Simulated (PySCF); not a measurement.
# 1-Butene: NMR shifts and electronic excitations at several levels of theory, part 3 of 3

PySCF 2.14.0. Atoms count from 0.

### Step 12. Excited states and response: PBE0/def2-SVPD

Job settings and geometry (Å):

```
{"job": {"kind": "uv", "xc": "PBE0", "basis": "def2-SVPD", "ip": true}, "charge": 0, "multiplicity": 1}
C      1.937234     0.430223     0.421026
C      0.657848     0.701089     0.159322
C     -0.282004    -0.183628    -0.597967
C     -1.520658    -0.563550     0.207594
H      2.404557    -0.498303     0.076197
H      2.567254     1.123536     0.984752
H      0.231332     1.643132     0.530875
H     -0.600527     0.338582    -1.518883
H      0.250711    -1.091333    -0.926535
H     -1.245370    -1.120886     1.116477
H     -2.204307    -1.192236    -0.382663
H     -2.080623     0.330644     0.524914
```

With the program's defaults for keys left out, this is: TDDFT PBE0/def2-SVPD, vertical, gas phase, core orbitals frozen in the response.

What it wrote:

```text
coarse grid: 9304 points
cycle   1  E = -156.8586283067  dE =  1.273e-01  |g| = 3.226e-01  |ddm| = 4.322e+00
cycle   2  E = -156.8569248300  dE =  1.703e-03  |g| = 3.413e-01  |ddm| = 9.873e-01
cycle   3  E = -156.8892209491  dE = -3.230e-02  |g| = 1.952e-02  |ddm| = 4.424e-01
cycle   4  E = -156.8892405687  dE = -1.962e-05  |g| = 1.736e-02  |ddm| = 6.055e-02
cycle   5  E = -156.8893137472  dE = -7.318e-05  |g| = 4.833e-03  |ddm| = 2.781e-02
cycle   6  E = -156.8893198054  dE = -6.058e-06  |g| = 8.441e-04  |ddm| = 7.312e-03
final grid: 87808 points
cycle   7  E = -156.9136603829  dE = -2.147e-05  |g| = 6.507e-03  |ddm| = 8.742e-02
cycle   8  E = -156.9136578954  dE =  2.488e-06  |g| = 7.229e-03  |ddm| = 1.857e-02
cycle   9  E = -156.9136719516  dE = -1.406e-05  |g| = 5.320e-04  |ddm| = 8.981e-03
cycle  10  E = -156.9136720168  dE = -6.519e-08  |g| = 2.050e-04  |ddm| = 9.894e-04
cycle  11  E = -156.9136720273  dE = -1.053e-08  |g| = 4.334e-05  |ddm| = 3.082e-04
cycle  12  E = -156.9136720278  dE = -4.530e-10  |g| = 1.360e-05  |ddm| = 9.368e-05
converged SCF energy = -156.9136720278

Static polarisability (au): isotropic 52.136, principal 43.253 47.066 66.090

Singlet excitations
state   eV       nm        f      main configurations
  1   7.1600    173.2   0.11442   H->L+1 0.67, H->L 0.27
  2   7.4116    167.3   0.33181   H->L 0.66, H->L+1 0.20
  3   7.7222    160.6   0.00096   H->L+2 0.69, H->L+3 0.23
  4   7.8861    157.2   0.02875   H->L+3 0.64, H->L+2 0.19, H->L+1 0.10
  5   7.9439    156.1   0.00119   H-1->L 0.90
  6   8.3225    149.0   0.02536   H->L+4 0.95
  7   8.4337    147.0   0.01109   H-2->L 0.93
  8   9.1653    135.3   0.00424   H->L+5 0.80, H-1->L+1 0.12
  9   9.1927    134.9   0.00094   H-1->L+1 0.62, H-4->L 0.12, H->L+5 0.11
 10   9.2771    133.6   0.00120   H-2->L+1 0.71, H-4->L 0.12, H-1->L+1 0.10

Triplet excitations (Tamm-Dancoff, eV): 4.3336 7.0518 7.4326 7.5992
Vertical ionisation energy (delta-SCF) = 9.6135 eV
```

Wall time 19 s (1 thread of Arm Neoverse V2, shared host); peak memory 0.58 GiB.

In short: HOMO -7.39 eV, LUMO 0.30 eV; lowest singlet 7.16 eV.

### Step 13. Excited states and response: BHandHLYP/def2-SVPD

The job, as its differences from that of step 12:

```diff
@@ -1,2 +1,2 @@
-{"job": {"kind": "uv", "xc": "PBE0", "basis": "def2-SVPD", "ip": true}, "charge": 0, "multiplicity": 1}
+{"job": {"kind": "uv", "xc": "BHandHLYP", "basis": "def2-SVPD", "ip": true}, "charge": 0, "multiplicity": 1}
 C      1.937234     0.430223     0.421026
```

With the program's defaults for keys left out, this is: TDDFT BHandHLYP/def2-SVPD, vertical, gas phase, core orbitals frozen in the response.

What it wrote:

```text
coarse grid: 9304 points
cycle   1  E = -156.9627706964  dE =  2.345e-01  |g| = 2.515e-01  |ddm| = 4.350e+00
cycle   2  E = -156.9770038860  dE = -1.423e-02  |g| = 1.498e-01  |ddm| = 7.512e-01
cycle   3  E = -156.9829498256  dE = -5.946e-03  |g| = 3.041e-02  |ddm| = 2.401e-01
cycle   4  E = -156.9832253213  dE = -2.755e-04  |g| = 3.364e-03  |ddm| = 6.646e-02
cycle   5  E = -156.9832281386  dE = -2.817e-06  |g| = 1.179e-03  |ddm| = 9.766e-03
final grid: 87808 points
cycle   6  E = -157.0052538409  dE = -1.358e-05  |g| = 2.513e-03  |ddm| = 5.939e-02
cycle   7  E = -157.0052543706  dE = -5.297e-07  |g| = 2.107e-03  |ddm| = 8.704e-03
cycle   8  E = -157.0052555273  dE = -1.157e-06  |g| = 1.290e-04  |ddm| = 2.820e-03
cycle   9  E = -157.0052555295  dE = -2.239e-09  |g| = 1.099e-04  |ddm| = 3.938e-04
cycle  10  E = -157.0052555325  dE = -3.018e-09  |g| = 1.107e-05  |ddm| = 1.638e-04
cycle  11  E = -157.0052555326  dE = -3.945e-11  |g| = 5.103e-06  |ddm| = 3.227e-05
converged SCF energy = -157.0052555326

Static polarisability (au): isotropic 51.345, principal 42.629 46.206 65.200

Singlet excitations
state   eV       nm        f      main configurations
  1   7.3356    169.0   0.13158   H->L 0.61, H->L+1 0.21
  2   7.4586    166.2   0.37848   H->L+1 0.69, H->L 0.27
  3   7.8901    157.1   0.00024   H->L+2 0.54, H->L+3 0.32, H->L+4 0.10
  4   8.1422    152.3   0.01186   H->L+3 0.52, H->L+2 0.27
  5   8.4245    147.2   0.00078   H-1->L 0.53, H-1->L+1 0.31
  6   8.6746    142.9   0.02278   H->L+4 0.83, H->L+2 0.08
  7   9.1716    135.2   0.00577   H-2->L 0.52, H-2->L+1 0.15, H-4->L 0.10
  8   9.4107    131.7   0.00524   H->L+5 0.79, H->L+9 0.10
  9   9.7169    127.6   0.01776   H->L+6 0.37, H->L+8 0.12
 10   9.7430    127.3   0.01277   H-2->L 0.16, H->L+6 0.16, H-1->L+1 0.14

Triplet excitations (Tamm-Dancoff, eV): 4.2479 7.2030 7.7644 7.9253
Vertical ionisation energy (delta-SCF) = 9.4645 eV
```

Wall time 18 s (1 thread of Arm Neoverse V2, shared host); peak memory 0.58 GiB.

In short: HOMO -8.35 eV, LUMO 1.24 eV; lowest singlet 7.34 eV.

### Step 14. Ultraviolet spectrum: CAM-B3LYP/def2-SVPD

The job, as its differences from that of step 13:

```diff
@@ -1,2 +1,2 @@
-{"job": {"kind": "uv", "xc": "BHandHLYP", "basis": "def2-SVPD", "ip": true}, "charge": 0, "multiplicity": 1}
+{"job": {"kind": "uv", "xc": "CAM-B3LYP", "basis": "def2-SVPD", "ip": true}, "charge": 0, "multiplicity": 1}
 C      1.937234     0.430223     0.421026
```

With the program's defaults for keys left out, this is: TDDFT CAM-B3LYP/def2-SVPD, vertical, gas phase, core orbitals frozen in the response.

What it wrote:

```text
coarse grid: 9304 points
cycle   1  E = -156.9589926301  dE =  2.233e-01  |g| = 2.474e-01  |ddm| = 4.722e+00
cycle   2  E = -156.9687319629  dE = -9.739e-03  |g| = 1.822e-01  |ddm| = 7.078e-01
cycle   3  E = -156.9775284918  dE = -8.797e-03  |g| = 1.859e-02  |ddm| = 2.712e-01
cycle   4  E = -156.9776384791  dE = -1.100e-04  |g| = 4.741e-03  |ddm| = 5.320e-02
cycle   5  E = -156.9776438662  dE = -5.387e-06  |g| = 1.485e-03  |ddm| = 1.166e-02
final grid: 87808 points
cycle   6  E = -157.0116356681  dE = -2.205e-05  |g| = 3.142e-03  |ddm| = 6.112e-02
cycle   7  E = -157.0116363079  dE = -6.398e-07  |g| = 2.787e-03  |ddm| = 1.057e-02
cycle   8  E = -157.0116382638  dE = -1.956e-06  |g| = 1.204e-04  |ddm| = 3.691e-03
cycle   9  E = -157.0116382666  dE = -2.841e-09  |g| = 8.003e-05  |ddm| = 4.303e-04
cycle  10  E = -157.0116382683  dE = -1.718e-09  |g| = 1.739e-05  |ddm| = 1.583e-04
cycle  11  E = -157.0116382684  dE = -7.071e-11  |g| = 5.443e-06  |ddm| = 3.670e-05
converged SCF energy = -157.0116382684

Static polarisability (au): isotropic 51.994, principal 43.217 47.047 65.717

Singlet excitations
state   eV       nm        f      main configurations
  1   7.2893    170.1   0.10050   H->L 0.42, H->L+1 0.37, H->L+2 0.09
  2   7.4209    167.1   0.38587   H->L 0.49, H->L+1 0.47
  3   7.8416    158.1   0.00028   H->L+2 0.50, H->L+3 0.35, H->L+4 0.09
  4   8.0887    153.3   0.00070   H-1->L 0.66, H-1->L+1 0.20
  5   8.1043    153.0   0.01151   H->L+3 0.47, H->L+2 0.29, H->L+1 0.10
  6   8.6482    143.4   0.02620   H->L+4 0.81, H->L+2 0.09
  7   8.7801    141.2   0.00622   H-2->L 0.71, H-2->L+1 0.09, H-4->L 0.08
  8   9.3338    132.8   0.00448   H->L+5 0.62, H-2->L+1 0.10
  9   9.3951    132.0   0.00042   H-1->L+1 0.29, H->L+5 0.17, H-1->L 0.15
 10   9.4483    131.2   0.00073   H-2->L+1 0.38, H-1->L+1 0.26, H-2->L 0.11

Triplet excitations (Tamm-Dancoff, eV): 4.3678 7.1542 7.5973 7.7431
Vertical ionisation energy (delta-SCF) = 9.7107 eV
```

Run time: 22 s. Hardware: 1 thread of Arm Neoverse V2, shared host; peak memory 0.6 GiB.

In short: HOMO -8.73 eV, LUMO 1.33 eV; lowest singlet 7.29 eV.

### Step 15. Comparing the runs: NMR shifts

Shifts (ppm) of some atoms, chosen among heavy atoms and hydrogens apart, with basis size and wall time:

| run | C1 | C0 | C2 | C3 | H6 | H4 | H5 | functions | time |
| --- | --- | --- | --- | --- | --- | --- | --- | --- | --- |
| PBE0/cc-pVDZ | 141.7 | 115.1 | 32.2 | 16.6 | 5.93 | 5.25 | 5.06 | 96 | 4.8 s |
| PBE0/cc-pVTZ | 149.0 | 119.0 | 32.5 | 16.0 | 6.10 | 5.27 | 5.16 | 232 | 18 s |
| PBE0/aug-cc-pVDZ | 143.2 | 113.6 | 32.2 | 15.8 | 6.23 | 5.37 | 5.28 | 164 | 10 s |
| PBE0/IGLO-III | 154.3 | 122.4 | 33.4 | 16.4 | 6.13 | 5.28 | 5.16 | 220 | 15 s |
| PBE0/pcSseg-0 | 151.9 | 129.4 | 31.5 | 17.1 | 5.84 | 5.53 | 5.35 | 52 | 2.3 s |
| measured | – | – | 27.4 | 13.4 | – | – | – | – | – |

Measured: solution, not stated per compound (mostly CDCl3 or CCl4); Pretsch, Buehlmann, Badertscher, Structure Determination of Organic Compounds, 4th ed. (2009).

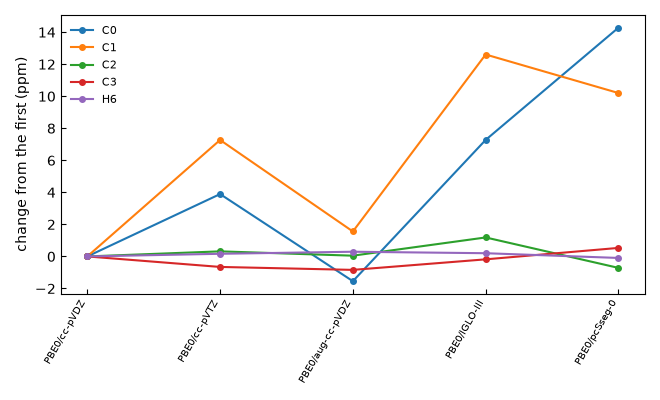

How five of the tabulated atoms move from run to run.

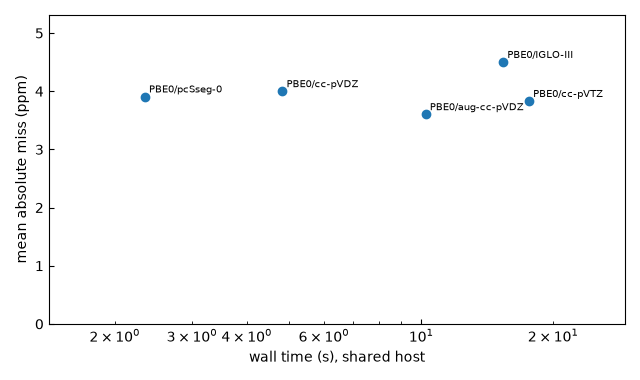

Cost against miss for the 2 measured ¹³C shifts.

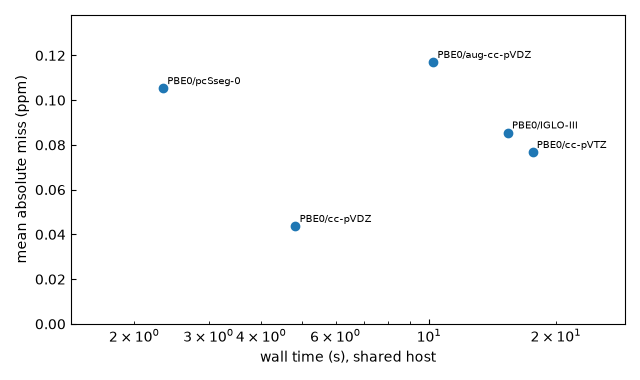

Cost against miss for the 2 measured ¹H shifts.

### Step 16. Run by run: electronic excitations

Excitations and ground-state properties, with basis size and wall time:

| run | lowest singlet (eV) | brightest (eV) | f | gap (eV) | α (Å³) | μ (D) | functions | time |
| --- | --- | --- | --- | --- | --- | --- | --- | --- |
| HF/def2-SVPD | 7.51 | 7.51 | 0.526 | 12.68 | 7.48 | 0.40 | 144 | 4 s |
| LDA/def2-SVPD | 6.65 | 7.04 | 0.173 | 5.48 | 8.08 | 0.45 | 144 | 15 s |
| PBE/def2-SVPD | 6.56 | 7.08 | 0.178 | 5.53 | 7.96 | 0.43 | 144 | 23 s |
| B3LYP/def2-SVPD | 6.90 | 7.27 | 0.309 | 7.20 | 7.81 | 0.41 | 144 | 19 s |
| PBE0/def2-SVPD | 7.16 | 7.41 | 0.332 | 7.68 | 7.73 | 0.41 | 144 | 19 s |
| BHandHLYP/def2-SVPD | 7.34 | 7.46 | 0.378 | 9.60 | 7.61 | 0.40 | 144 | 18 s |
| CAM-B3LYP/def2-SVPD | 7.29 | 7.42 | 0.386 | 10.06 | 7.70 | 0.40 | 144 | 22 s |

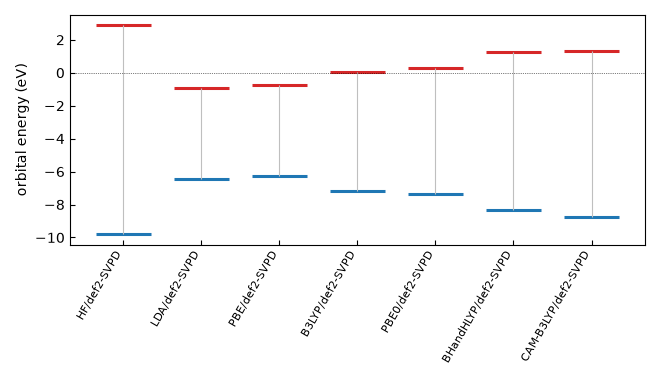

HOMO (blue) and LUMO (red) run by run.

Measured dipole: 0.36 D (gas; NIST CCCBDB Release 22 (SRD 101), experimental dipoles).

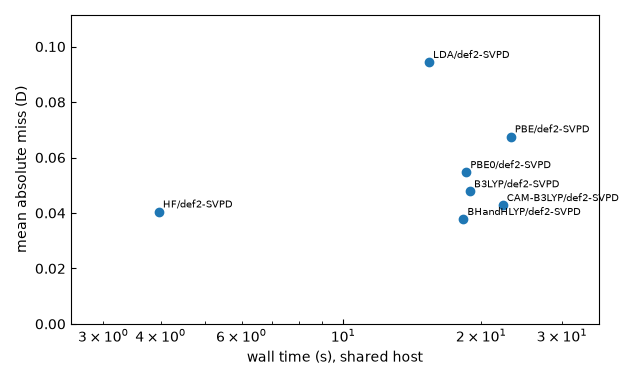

Cost against miss for the measured dipole.

Measured polarisability: 7.83 Å³ (gas; NIST CCCBDB Release 22 (SRD 101), experimental polarizabilities).

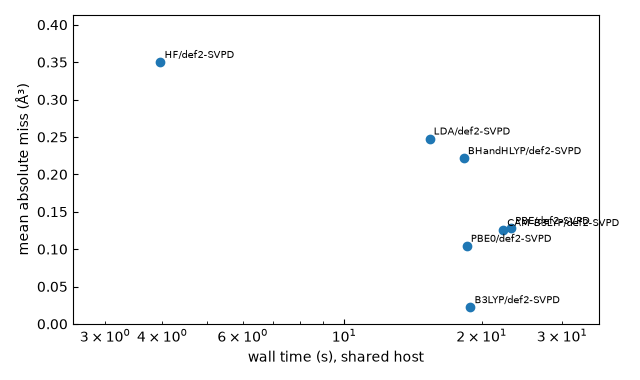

Cost against miss for the measured polarisability.

### Step 17. What came out

What follows sums up all 3 parts.

| quantity | value |
| --- | --- |
| point group | C1 |
| rotational constants (main isotopes) | 23.09, 4.13, 4.02 GHz |
| ¹³C shifts against TMS (PBE0/cc-pVDZ) | 141.7, 115.1, 32.2, 16.6 ppm |
| ¹H shifts against TMS (PBE0/cc-pVDZ, means over atoms taken as alike) | 5.93, 5.25, 5.06, 2.02, 0.93 ppm |
| measured, and computed on the same scale | C2 δ 27.4, 32.2; C3 δ 13.4, 16.6; H7 δ 2.00, 2.02; H9 δ 1.00, 0.93 ppm |
| lowest singlet (HF/def2-SVPD) | 7.51 eV (165 nm), f = 0.526 |
| lowest triplet | 3.71 eV |
| vertical ionisation energy (ΔSCF) | 8.33 eV |
| range of the shift of C0 | 113.6 to 129.4 ppm |
| range of the lowest singlet | 6.56 to 7.51 eV |

What this shows: Single values in the summary come from the first run of each kind that ended normally (PBE0/cc-pVDZ; HF/def2-SVPD), which need not be the best level. At PBE0/cc-pVDZ: The widest tensor belongs to C1: span 223 ppm, with a paramagnetic part of -197 ppm. Against the measured ¹H shifts the unscaled results are off by 0.04 ppm on average (signed mean -0.03, 2 signals). Vibration, temperature and solvent are missing from the calculation, and it holds one conformer, so part of the miss against the measured shifts is not the functional's. At HF/def2-SVPD, the highest states lie near or above the ionisation energy, where they hang on the basis. The orbital energy would give 9.80 eV for ionisation, ΔSCF gives 8.33 eV. The lowest singlet runs from 6.56 eV (PBE/def2-SVPD) to 7.51 eV (HF/def2-SVPD), while the orbital gap spans 5.48 to 12.68 eV: the excitation energy moves far less from run to run than the orbital gap does. The lowest state need not be the same one in every run. One molecule ranks no method: errors cancel, and vibration and temperature are missing from all runs.
